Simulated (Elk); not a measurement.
System: Pa, space group I4/mmm (No. 139).

Input of the run:
```
tasks
  0

xctype
  20

nxoapwlo
  1

rgkmax
  8.5

gmaxvr
  14.0

lmaxapw
  9

lmaxo
  8

nrmtscf
  1.5

nempty
  8

epspot
  1e-06

epsengy
  1e-05

maxscl
  120

stype
  3

swidth
  0.001837466

tforce
  .true.

sppath
  './'

avec
  -3.70858751958 3.70858751958 3.05946659577
  3.70858751958 -3.70858751958 3.05946659577
  3.70858751958 3.70858751958 -3.05946659577

atoms
  1
  'Pa.in'
  1
  0.0000000000 0.0000000000 0.0000000000   0.000 0.000 0.000

ngridk
  11 11 11
```

Launched with:
```bash
OMP_NUM_THREADS=4 elk
```

Computed with Elk 11.2.3 (patched build): all-electron LAPW DFT, no spin polarisation; energies at scaled volumes of the given cell, shape and fractions fixed, counted from the fit's minimum, third-order Birch-Murnaghan fit. Level: PBE.

- k mesh: 11×11×11
- occupations: Fermi–Dirac
- smearing width: 0.05 eV
- potentials: LAPW
- program settings: rgkmax 8.5

Predict the energy against volume. The volume takes the values 23.94, 24.44, 24.94, 25.44, 25.94, 26.44 Å³/atom.

A third-order Birch–Murnaghan fit gives V0 = 24.60 Å³/atom, B0 = 95.6 GPa. The energy is 5.45 meV/atom at volume 23.94 Å³/atom and 37.25 meV/atom at 26.44 Å³/atom; the lowest computed point is at volume 24.44 Å³/atom (0.26 meV/atom), and no other minimum shows among the points.

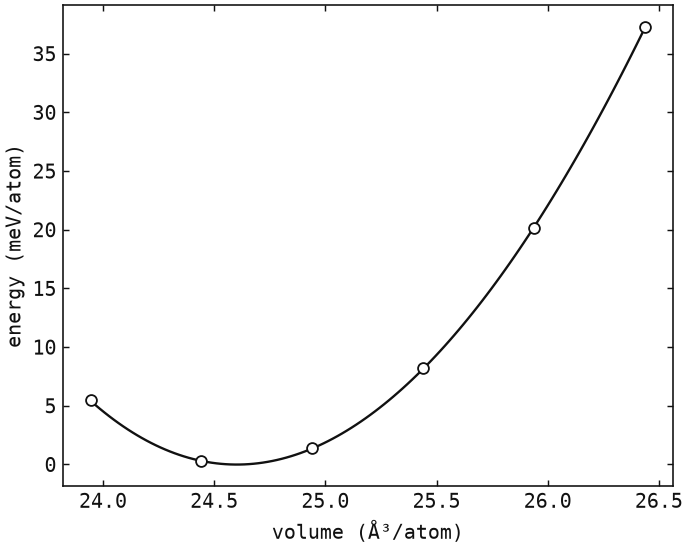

Caveats: basis light for moduli; spin-orbit coupling left out, heavy elements; shape and atomic fractions are frozen while scaling, which makes layered, chain and framework solids too stiff.

Time and hardware: the PBE equation of state behind this took 62 s (wall time) on 4 threads of Intel Xeon Platinum 8488C (Sapphire Rapids). The host was shared with other jobs, which can slow a run.
